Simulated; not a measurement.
# EuZnGe: which magnetic order is lowest, part 2 of 2

A self-consistent run ends on one state, which hangs on the start. Several orders of EuZnGe are therefore started and their energies compared.

Plane-wave spin-polarised DFT; first run at PBE with U = 6 eV on Eu f; each input names its own settings.

So far, largest site moment (μB): step 2 (order 1, typed as ferro ++) 6.92; step 3 (order 2, typed as antiferro +−) 6.93; step 4 (start 3: antiferro q=(0,1/2,0) +−+−) 6.93; step 5 (start 4: antiferro q=(0,0,1/2) +−+−) 6.93.

In doubt: couplings from runs with rigid moments are approximate, which bears on exchange couplings and what follows from them.

**6. Run 5 (antiferro q=(0,1/2,0) +−−+)**

Level of this step: PBE with U = 6 eV on Eu f; plane-wave spin-polarised DFT, collinear, default PAW files, self-consistent single point.

The cell is doubled to 12 atoms to hold this order.

input.yaml reads:

```yaml
crystal:
  lattice:
    - [4.2801082499, 0.0, 0.0]
    - [-4.28010825, 7.4133649508, 0.0]
    - [0.0, 0.0, 8.66232078]
  atoms:
    - { symbol: Eu, position: [0.0, 0.0, 0.5], spin: 7.0 }
    - { symbol: Eu, position: [0.0, 0.5, 0.5], spin: -7.0 }
    - { symbol: Eu, position: [0.0, 0.0, 0.0], spin: -7.0 }
    - { symbol: Eu, position: [0.0, 0.5, 0.0], spin: 7.0 }
    - { symbol: Zn, position: [0.66666667, 0.166666665, 0.75] }
    - { symbol: Zn, position: [0.66666667, 0.666666665, 0.75] }
    - { symbol: Zn, position: [0.33333333, 0.333333335, 0.25] }
    - { symbol: Zn, position: [0.33333333, 0.833333335, 0.25] }
    - { symbol: Ge, position: [0.66666667, 0.166666665, 0.25] }
    - { symbol: Ge, position: [0.66666667, 0.666666665, 0.25] }
    - { symbol: Ge, position: [0.33333333, 0.333333335, 0.75] }
    - { symbol: Ge, position: [0.33333333, 0.833333335, 0.75] }
magnetization:
  spin_polarized: true
kpoints:
  mp_grid: { grid: [10, 5, 6] }
hamiltonian:
  xc: pbe
  hubbard: { sites: [{ species: Eu, l: f, u_eff: 6.0 }] }
scf:
  occupations: { method: fermi_dirac, width: 0.1 }
  lower_state_search: "off"
checkpoint:
  write: ground.run
  compress: false
  write_wavefunctions: false
  write_every: 100000
```

Launch:

```console
dft run input.yaml --threads 4 --pin off --max-ram 8192MiB --backend cpu --events-out ev --progress --plain --runs-dir out
```

Numbers of over 12 decimals in the logs are rounded to 6 here.

The log of the run:

```text
[...]
Crystal: 12 atoms, lattice volume = 274.855 Å³
Basis set: ecut = 420 eV, 5363 PW (Γ)
Bands: 120, of which v1, the nominal top of the filled ones, is band 86 counted from 1 (85 counted from 0)
Symmetry: 8 space group operations
[...]
k-points: 72 of 300
[...]
Starting moments: Σ|m| = 28 μB on 4 of 12 sites
[...]
Free energy (F): -65527.690378 eV
[...]
Internal energy: -65527.593919 eV  (E = F + TS)
E sigma→0 (E₀):  -65527.642149 eV
Entropy (-TS):   -0.096460 eV (-8.038 meV/atom)
Fermi energy:    10.684604 eV
[...]
Occupation matrices written to <dir>
[key lines of the parts left out:]
SCF converged after 17 iterations
Magnetization: 0.0000 μB (86.0000 up, 86.0000 down)
```

Elapsed: 2.2 min, on 4 threads of Arm Neoverse N1, shared host; peak memory 3.7 GiB.

The run ends antiferromagnetic, with moments up to 6.92 μB, 1.78 meV an atom above the first run in free energy.

**7. Run 6 (antiferro q=(0,1/2,1/2) +−+−)**

This order needs a doubled cell of 12 atoms.

This run holds the same structure in another cell (c 8.662 → 9.662 Å, α 90.0 → 63.7°, β 90.0 → 102.8°).

input.yaml, the sections that differ from step 6:

```yaml
crystal:
  lattice:
    - [4.2801082499, 0.0, 0.0]
    - [-4.28010825, 7.4133649508, 0.0]
    - [-2.140054125, 3.7066824754, 8.66232078]
  atoms:
    - { symbol: Eu, position: [0.0, 0.75, 0.5], spin: 7.0 }
    - { symbol: Eu, position: [0.0, 0.25, 0.5], spin: -7.0 }
    - { symbol: Eu, position: [0.0, 0.0, 0.0], spin: 7.0 }
    - { symbol: Eu, position: [0.0, 0.5, 0.0], spin: -7.0 }
    - { symbol: Zn, position: [0.66666667, 0.791666665, 0.75] }
    - { symbol: Zn, position: [0.66666667, 0.291666665, 0.75] }
    - { symbol: Zn, position: [0.33333333, 0.208333335, 0.25] }
    - { symbol: Zn, position: [0.33333333, 0.708333335, 0.25] }
    - { symbol: Ge, position: [0.66666667, 0.041666665, 0.25] }
    - { symbol: Ge, position: [0.66666667, 0.541666665, 0.25] }
    - { symbol: Ge, position: [0.33333333, 0.958333335, 0.75] }
    - { symbol: Ge, position: [0.33333333, 0.458333335, 0.75] }
kpoints:
  mp_grid: { grid: [10, 10, 10] }
# magnetization, hamiltonian, scf, checkpoint: as in step 6
```

The log of the run:

```text
Eu: projections on atomic orbitals take those of the free atom [Kr 4d10] 4f7 5s2 5p6 5d0 6s2, of charge +0.00 (hamiltonian.pseudopotentials.projection_atoms); the dataset's partial waves leave at most 1.0e-3 of an orbital's norm unspanned inside its sphere
Zn: projections on atomic orbitals take those of the free atom [Ar] 3d10 4s2, of charge +0.00 (hamiltonian.pseudopotentials.projection_atoms); the dataset's partial waves leave at most 6.8e-7 of an orbital's norm unspanned inside its sphere
[...]
SCF iter  12: F=—  HF=-65527.692028 eV  |F-HF|=—  |Δ(HF+E_count)|=   1.80e-5  Δρ=2.06e-5 (↑2.06e-5 ↓2.06e-5)  dr2=5.50e-6  dr2_m=1.07e-7  M=0.000 μB ∫|m|=28.627 μB  β_m=0.85  ethr=4.02e-8  ⟨swp⟩=2.0  Hψ=27819  notcnv=0  defer=3573
SCF iter  13: F=—  HF=-65527.692029 eV  |F-HF|=—  |Δ(HF+E_count)|=   5.07e-7  Δρ=6.58e-6 (↑6.58e-6 ↓6.58e-6)  dr2=6.71e-7  dr2_m=8.25e-9  M=0.000 μB ∫|m|=28.627 μB  β_m=0.86  ethr=3.20e-9  ⟨swp⟩=2.0  Hψ=31663  notcnv=0  defer=3573
SCF iter  14: F=—  HF=-65527.692029 eV  |F-HF|=—  |Δ(HF+E_count)|=   1.63e-7  Δρ=3.38e-6 (↑3.38e-6 ↓3.38e-6)  dr2=1.65e-7  dr2_m=4.50e-9  M=0.000 μB ∫|m|=28.627 μB  β_m=0.75  ethr=3.90e-10  ⟨swp⟩=2.0  Hψ=31391  notcnv=0  defer=3573
```

Elapsed: 7.7 min, on 4 threads; peak memory 6.6 GiB.

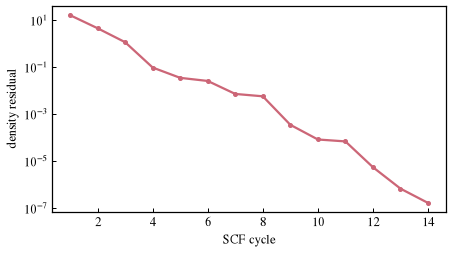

Residual by cycle in this run.

The run was cut off at its time limit.

After 14 cycles the residual stands at 1.7e-7.

**8. Ranking**

Lowest of the starts tried; no proof of the ground state. Ranking, by row:

```
               typed order        final state  order kept  energy over the lowest (meV an atom)  energy (meV a magnetic atom)  largest moment (μB)  net moment (μB a cell)  atoms
                  ferro ++      ferromagnetic         yes                                     0                             0                6.924                   14.14      6
antiferro q=(0,0,1/2) +-+-  antiferromagnetic         yes                                 0.412                         1.236                6.931                       0     12
antiferro q=(0,1/2,0) +-+-  antiferromagnetic         yes                                 1.111                         3.332                6.928                       0     12
              antiferro +-  antiferromagnetic         yes                                 1.181                         3.542                6.932                       0      6
antiferro q=(0,1/2,0) +--+  antiferromagnetic         yes                                  1.78                         5.341                6.923                       0     12
```

**9. Do the couplings give these energies?**

Couplings from a run on the lowest state (rigid moments), the nearest shells, then any above a tenth of the largest J:

```
 pair  distance (Å)  mean J (meV)  range within the shell (meV)
Eu–Eu          4.28         0.296                             0
Eu–Eu          4.33         0.374                             0
Eu–Eu          6.09       -0.0340                             0
Eu–Eu          7.41       -0.0256                             0
Eu–Eu          8.56        0.0121                             0
Eu–Eu          8.59        0.0687                             0
Eu–Eu          8.66        0.0233                             0
Eu–Eu          9.59       0.00550                             0
```

With E = −Σ J e·e over ordered pairs, summed pair by pair out to 11.32 Å, the orders cost (meV a magnetic atom):

```
               typed order  self-consistent  from the couplings
                  ferro ++              0.0                 0.0
antiferro q=(0,0,1/2) +-+-              1.2                 1.2
antiferro q=(0,1/2,0) +-+-              3.3                 2.7
              antiferro +-              3.5                 2.5
antiferro q=(0,1/2,0) +--+              5.3                 4.1
```

**10. What came out**

```
lowest state found                : ferromagnetic (typed ferro ++)
largest site moment in that state : 6.92 μB
net moment a cell in that state   : 14.1 μB
next state                        : antiferromagnetic, 1.24 meV a magnetic atom higher
```

What this shows: Of the runs that finished, the ferromagnetic state from the start «ferro ++» lies lowest, with moments up to 6.92 μB, 1.2 meV a magnetic atom below the next, an antiferromagnetic state. The two lowest states lie so close that the mesh, the functional or spin–orbit coupling could swap them. The moments on Eu change by no more than 1 % between the orders, so they keep their size. The couplings rank the orders otherwise than the self-consistent runs; why was not tested. Not in the ranking, since the run did not finish: «antiferro q=(0,1/2,1/2) +−+−». These are free energies at a smearing of 0.1 eV; extrapolated to zero width the step to the next state is 0.809 meV a magnetic atom.

What this leaves open: Only free energies at a smearing of 0.1 eV are compared; with states at the Fermi level the differences shift at zero width. Only 5 distinct collinear end states were compared; further patterns, canted and longer-period orders are not in the ranking. The cell is a computed entry of a database, at its computed volume; whether it is the phase that this substance takes at low temperature was not checked, so the results belong to this structure alone. The program's own search for lower states was off in the run that this rests on. The 4f shell is half filled, so it carries no orbital moment to first order.

[Logs and program files are shortened in this print: banners, set-up blocks, solver, clock and traceback lines can be left out without a mark of their own.]

[Logs are printed without paths, hosts, clocks, repeated set-up lines and the standing remarks that a program may print on its own settings, such as how far it seeks lower states.]

[Hosts, paths, dates, database ids (printed as entryN), source tags and the programs' standing remarks are cut or masked in the printed files.]

[Where a cell is said to come from a database of computed structures, the database is the Materials Project.]
